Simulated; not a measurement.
# AlAsH+ (quintet): a spread of methods, bases and active spaces

What do other methods, bases and active spaces give for AlAsH+ (quintet) at this geometry, and how long do they take?

Method: the settings change from run to run; program: unnamed code, Gaussian basis.

### 1 The geometry

The geometry is a PBE0/def2-TZVP stationary point (not a proven minimum) of the parent state, kept for this charge and spin. No spin-orbit coupling is included. The filled d shell of As may be among the frozen orbitals whatever the setting's name suggests; the logs give the count.

3 atoms, charge 1, spin multiplicity 5.

Atoms are counted from 1 here; the program's logs count them from 0.

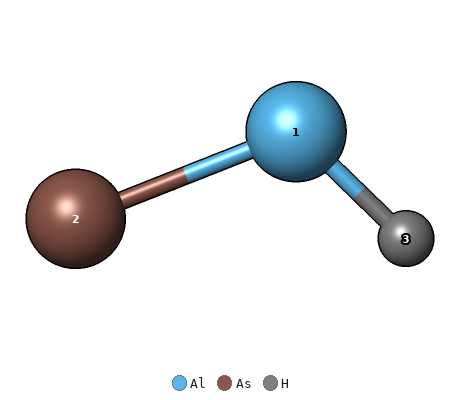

The structure; aluminium blue, arsenic brown, hydrogen grey; atoms are numbered from 1 in the order of the file.

### 2 CCSD(T) on ROHF/def2-SVPD

The input, in.yaml:

```yaml
crystal:
  periodic: [false, false, false]
  atoms:
    - {symbol: Al, position_ang: [0.000000, -0.117481, 1.805728]}
    - {symbol: As, position_ang: [0.000000, 0.024611, -0.684636]}
    - {symbol: H, position_ang: [0.000000, 1.315495, 2.552431]}
basis:
  gaussian: {orbitals: def2-SVPD}
total_charge: 1
magnetization: {spin_polarized: false, initial_magnetization: 4}
correlation: {method: ccsd_t, electrons: outside_noble_gas}
accuracy: high
```

Started as:

```sh
dft run in.yaml --threads 1 --pin off --events-out ev --progress --plain --max-ram 2393MiB
```

Log, cut to the lines that bear on the results:

```text
Functional definition: HF
  name "HF"
  cite "Fock, Z. Phys. 61, 126 (1930) doi:10.1007/BF01340294"
  parent pbe
[...]
1208 factors; integrals over basis functions are off by at most 4.3e-9 eV
[...]
mean field -67375.82608552 eV, -2476.0159396676 hartree, gradient 2.7e-8 eV, S^2 6.000000; 1 other end points of the search recorded, 0 dependent functions left out
determinant -67375.82608552 eV, -2476.0159396676 hartree, with singles and doubles -67379.23199523 eV, -2476.1411045409 hartree
determinant -67373.32863574 eV, -2475.9241600812 hartree, with singles and doubles -67376.97689646 eV, -2476.0582311896 hartree
19 core orbitals not correlated: weight in the atoms' cores, before any rotation towards them, 1.000 or more for the frozen orbitals, at most 0.000 for the correlated occupied ones
reference -67375.82608552 eV, -2476.0159396676 hartree; 6, 2 occupied and 45, 49 virtual orbitals, 1208 factors
second order -2.59968945 eV of doubles, -0.03163776 eV of singles
cycle   1  -3.38838009 eV  change   -1.2e-1 eV  update   2.0e-2
[...]
cycle  22  -3.40540567 eV  change   8.0e-10 eV  update  6.5e-10
perturbative correction -0.09215695 eV, -0.0033867053 hartree
Total energy: -67379.32364813 eV, -2476.1444727228 hartree
```

It took 4.3 s on 1 thread of Intel Xeon 6975P-C, shared host; peak memory 0.3 GiB.

From the report: correlation -3.4976 eV; T1 0.037; largest double amplitude 0.05.

### 3 CCSD/cc-pVDZ

The input, in.yaml:

```yaml
crystal:
  periodic: [false, false, false]
  atoms:
    - {symbol: Al, position_ang: [0.000000, -0.117481, 1.805728]}
    - {symbol: As, position_ang: [0.000000, 0.024611, -0.684636]}
    - {symbol: H, position_ang: [0.000000, 1.315495, 2.552431]}
basis:
  gaussian: {orbitals: cc-pVDZ}
total_charge: 1
magnetization: {spin_polarized: true, initial_magnetization: 4}
hamiltonian: {xc: {name: B3LYP}}
correlation: {method: ccsd, electrons: outside_noble_gas}
output: {forces: true}
```

The command is unchanged.

Log, cut to the lines that bear on the results:

```text
Functional definition: B3LYP
  name "B3LYP"
  cite "Stephens, Devlin, Chabalowski & Frisch, J. Phys. Chem. 98, 11623 (1994) doi:10.1021/j100096a001"
  cite "Becke, Phys. Rev. A 38, 3098 (1988) doi:10.1103/PhysRevA.38.3098"
  cite "Lee, Yang & Parr, Phys. Rev. B 37, 785 (1988) doi:10.1103/PhysRevB.37.785"
  cite "Vosko, Wilk & Nusair, Can. J. Phys. 58, 1200 (1980) doi:10.1139/p80-159"
[...]
553 factors; integrals over basis functions are off by at most 1.0e-3 eV
[...]
mean field -67444.05001120 eV, -2478.5231226927 hartree, gradient 2.5e-6 eV, S^2 6.007831; 0 other end points of the search recorded, 0 dependent functions left out
19 core orbitals not correlated: weight in the atoms' cores, before any rotation towards them, 1.000 or more for the frozen orbitals, at most 0.000 for the correlated occupied ones
reference -67384.33472141 eV, -2476.3286262692 hartree; 6, 2 occupied and 25, 29 virtual orbitals, 553 factors
second order -2.64926891 eV of doubles, -0.16774877 eV of singles
cycle   1  -3.30413028 eV  change   -4.9e-1 eV  update   5.9e-2
[...]
cycle  13  -3.49907432 eV  change    9.5e-7 eV  update   5.5e-7
[...]
Total energy: -67387.83379573 eV, -2476.4572148788 hartree
Atom 0 at     0.000000    -0.117481     1.805728 Å, force    -0.000000    -0.628099     2.079746 eV/Å
Atom 1 at     0.000000     0.024611    -0.684636 Å, force    -0.000000     0.375836    -1.729529 eV/Å
Atom 2 at     0.000000     1.315495     2.552431 Å, force     0.000000     0.252263    -0.350216 eV/Å
Dipole moment:     0.000000    -0.031787     0.578593 e Å
```

It took 3.1 s on 1 thread of Intel Xeon 6975P-C, shared host.

From the report: ⟨S²⟩ of the determinant 6.008 (pure quintet: 6.00); correlation -3.4991 eV; T1 0.032; largest double amplitude 0.05. The orbitals are Kohn-Sham ones, so correlation energy and T1 don't compare with those on Hartree-Fock orbitals.

### 4 CASSCF(6,5)/cc-pVDZ

in.yaml, as its differences from that of step 3:

```diff
@@ -9,5 +9,5 @@
 total_charge: 1
-magnetization: {spin_polarized: true, initial_magnetization: 4}
-hamiltonian: {xc: {name: B3LYP}}
-correlation: {method: ccsd, electrons: outside_noble_gas}
+magnetization: {spin_polarized: false, initial_magnetization: 4}
+correlation: {active_space: {window: {electrons: 6, orbitals: 5}}}
+accuracy: high
 output: {forces: true}
```

Launched as before.

Log, cut to the lines that bear on the results:

```text
Functional definition: HF
  name "HF"
  cite "Fock, Z. Phys. 61, 126 (1930) doi:10.1007/BF01340294"
  parent pbe
[...]
974 factors; integrals over basis functions are off by at most 4.5e-9 eV
[...]
mean field -67384.71662861 eV, -2476.3426611001 hartree, gradient 1.2e-8 eV, S^2 6.000000; 0 other end points of the search recorded, 0 dependent functions left out
reference -67384.71662861 eV, -2476.3426611001 hartree; 25, 21 occupied and 25, 29 virtual orbitals, 974 factors
state -67384.71662861 eV, -2476.3426611001 hartree
[...]
Total energy: -67384.71662861 eV, -2476.3426611001 hartree
Atom 0 at     0.000000    -0.117481     1.805728 Å, force     0.000000    -0.063622     2.451221 eV/Å
Atom 1 at     0.000000     0.024611    -0.684636 Å, force     0.000000     0.379800    -1.805437 eV/Å
Atom 2 at     0.000000     1.315495     2.552431 Å, force     0.000000    -0.316178    -0.645785 eV/Å
Dipole moment:    -0.000000    -0.095264     0.492209 e Å
```

Run time: 2.1 s. Hardware: 1 thread of Intel Xeon 6975P-C, shared host.

From the report: 5 determinants; active occupations 2.00, 1.00, 1.00, 1.00, 1.00. With so small a space the active step adds no correlation: the energy is the mean field's.

### 5 CISD/def2-TZVP

The input, in.yaml:

```yaml
crystal:
  periodic: [false, false, false]
  atoms:
    - {symbol: Al, position_ang: [0.000000, -0.117481, 1.805728]}
    - {symbol: As, position_ang: [0.000000, 0.024611, -0.684636]}
    - {symbol: H, position_ang: [0.000000, 1.315495, 2.552431]}
basis:
  gaussian: {orbitals: def2-TZVP}
total_charge: 1
magnetization: {spin_polarized: false, initial_magnetization: 4}
correlation: {active_space: {ras: {orbitals: [2, 4, 66], electrons: 8, max_holes: 2, max_particles: 2}, fixed_orbitals: true}}
```

The command is unchanged.

Log:

```text
Functional definition: HF
  name "HF"
  cite "Fock, Z. Phys. 61, 126 (1930) doi:10.1007/BF01340294"
  parent pbe
  exchange = exact_x
  correlation = 0
600 factors; integrals over basis functions are off by at most 1.2e-3 eV
mean field evaluation 1: about -67384.8340 eV, gradient 7.9e0 eV
mean field evaluation 2: about -67384.8418 eV, gradient 7.9e0 eV
mean field evaluation 4: about -67385.5113 eV, gradient 1.8e0 eV
mean field evaluation 8: about -67385.6447 eV, gradient 1.3e-1 eV
mean field -67385.64533990 eV, -2476.3767906106 hartree, gradient 1.9e-6 eV, S^2 6.000000; 0 other end points of the search recorded, 0 dependent functions left out
reference -67385.64533990 eV, -2476.3767906106 hartree; 25, 21 occupied and 66, 70 virtual orbitals, 600 factors
state -67389.36965849 eV, -2476.5136567941 hartree
Total energy: -67389.36965849 eV, -2476.5136567941 hartree
```

It took 15 s on 1 thread of Intel Xeon 6975P-C, shared host; peak memory 0.3 GiB.

From the report: 244,133 determinants.

### 6 The runs in one table

Where basis and cores are those of an earlier UCCSDT(Q)/cc-pVDZ run (-67388.1277 eV), and the state is the same kind, the miss against it is given.

```csv
level,correlated,functions,energy (eV),from UCCSDT(Q) (meV),time
CCSD(T) on ROHF/def2-SVPD,outside noble gas,70,-67379.3236,,4.3 s
CCSD/cc-pVDZ (on B3LYP orbitals),outside noble gas,50,-67387.8338,293.9,3.1 s
"CASSCF(6,5)/cc-pVDZ",,50,-67384.7166,3411.0,2.1 s
CISD/def2-TZVP,outside noble gas,91,-67389.3697,,15 s
```

### 7 Results

| quantity | value |
| --- | --- |
| runs | 4 |
| quickest | CASSCF(6,5)/cc-pVDZ, 2.1 s |
| slowest | CISD/def2-TZVP, 15 s |

Total energies in different bases, with other cores or another treatment of relativity can't be set against each other. CISD/def2-TZVP took 7 times as long as CASSCF(6,5)/cc-pVDZ; the jobs differ in more than the method. Hartree-Fock, CASSCF and CASCI lack dynamic correlation by design, so their misses are mostly that. Cores frozen from Kohn-Sham orbitals shift the total energy.
